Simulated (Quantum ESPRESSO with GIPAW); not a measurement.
# BaF₂: ¹⁹F shift tensor and powder pattern

BaF₂ in the orthorhombic space group Pnma. The magnetic shielding tensors come from a GIPAW calculation (PBEsol, Quantum ESPRESSO), after the atoms had been relaxed in the given cell. Shifts (zero: CFCl₃) follow from the shieldings by a line fitted to 13 measured values of other solids, which scatter about it by 4.9 ppm. The plot shows what one of the F sites, F(2), would give in a powder that doesn't spin, from the shielding tensor alone; couplings to other nuclei are left out, and 1.2 ppm of broadening is added. The tensor is scaled by the slope of the line, as the shift is.

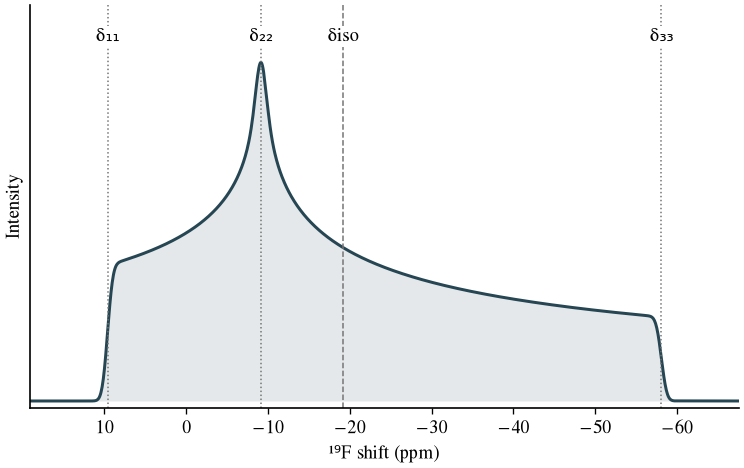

F(2) has four Ba at 2.61 to 2.64 Å. The pattern's two ends give δ₁₁ = 9.6 ppm and δ₃₃ = −58.1 ppm, its peak δ₂₂ = −9.1 ppm. The span is 67.7 ppm and the skew 0.45; the mean of the three, −19.2 ppm, is where the line stands under fast magic-angle spinning. This is not the usual form of BaF₂, which has the space group Fm3̄m.

Wall times in the study that this comes from, which may hold more runs than are used here (PBEsol, BaF2, 12 atoms, k-mesh 3×5×3, cutoff 55 Ry), all on 4 MPI ranks of Arm Neoverse V2, shared host:

| program | run | wall time |
| --- | --- | --- |
| Quantum ESPRESSO's pw.x | SCF | 57 s |
| Quantum ESPRESSO's gipaw.x | NMR shieldings | 10 min |

Each time is that of one step. Some steps read the files of earlier runs, which need not all be listed here.

[This study's Quantum ESPRESSO runs used a patched development version (8.0dev).]
